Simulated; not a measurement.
# Structure of La₃TaO₇

La₃TaO₇, orthorhombic, space group Cmmm (No. 65), a = 7.689 Å, b = 11.119 Å and c = 3.956 Å. Cell and atoms were relaxed with r²SCAN.

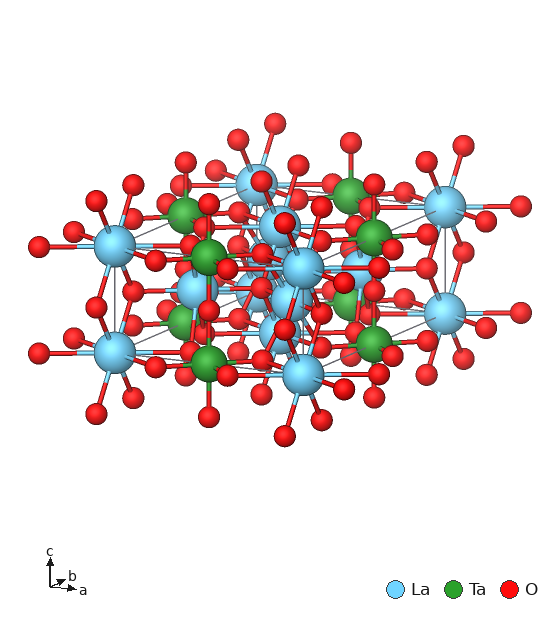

The frame is the conventional cell. Atoms beyond the cell are drawn where they complete the neighbours of those inside.

Of the 6 La atoms in the cell, 2 have eight O neighbours, four at 2.45 Å and four at 2.74 Å, at the corners of a distorted cube. The other 4 have six O neighbours, two at 2.34 Å and four at 2.47 Å. Each Ta has six O neighbours, 1.98–2.00 Å away, at the corners of an octahedron. The TaO₆ octahedra share corners with one another. Taken together, the bonds run through the whole crystal in three dimensions.

With 2 formula units in a cell of 338.2 Å³ the density is 6.97 g/cm³. The run says nothing on whether this crystal structure is the stable one.

Run time: 44 s on 4 threads of Arm Neoverse V2, shared host (cell relaxation, r2SCAN, La3TaO7, 11 atoms, k-mesh 5×5×7, cutoff 500 eV).
